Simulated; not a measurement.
# SrC₂: states at the band edges and the Seebeck coefficient

SrC₂ in the tetragonal space group I4/mmm, a = 4.114 Å and c = 6.766 Å. Bands from the unnamed code (PBEsol, 16 × 16 × 16 k-points) were interpolated to a fine mesh. Transport follows from them with one relaxation time τ for all states and with bands that stay as they are when carriers are added. The run uses the measured cell.

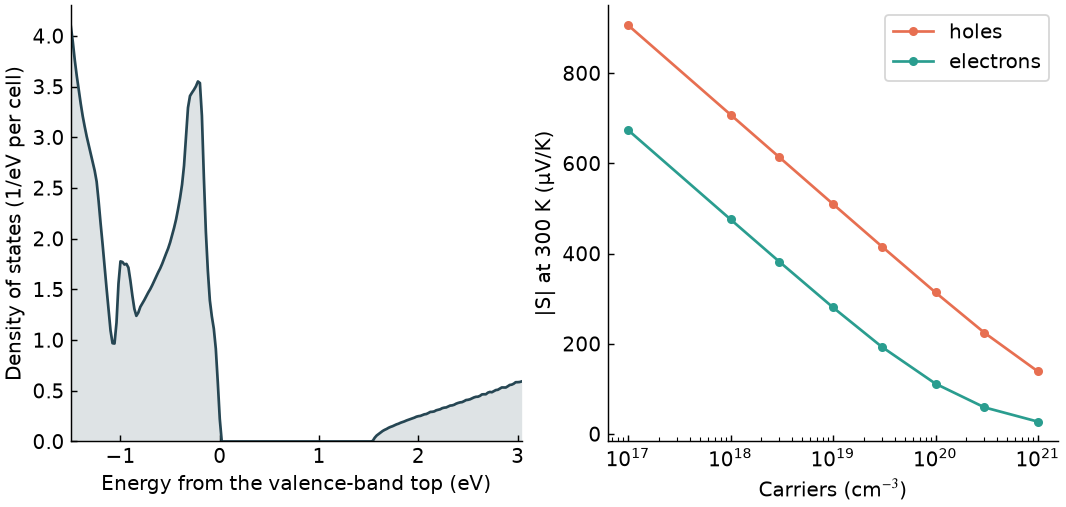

The computed gap is 1.54 eV; gaps from PBEsol are as a rule too small. Within 0.3 eV of the edges of the gap the cell has 0.69 states below and 0.037 above, both spins counted. Where an edge holds more states, the same number of carriers leaves the Fermi level further out of the band, so |S| is larger for holes: 314 against 112 µV/K for electrons at 10²⁰ cm⁻³.

Measured cost of this study's runs, whether or not they are used above (unnamed code, PBEsol, SrC2, 3 atoms, cutoff 420 eV), all on 2 threads of AMD EPYC 7R43 (Zen 3), shared host:

| run | k-mesh | dense mesh | runs | wall time |
| --- | --- | --- | --- | --- |
| SCF | 6×6×6 | – | 1 | 0.71 s |
| relaxation of atoms | 10×10×10 | – | 1 | 9 s |
| SCF, dense-mesh levels and bands, from a saved state | 10×10×10 | 16×16×16 | 1 | 6.1 s |
| SCF and states at listed k-points, from a saved state | 10×10×10 | – | 3 | 2.2 to 4 s each |
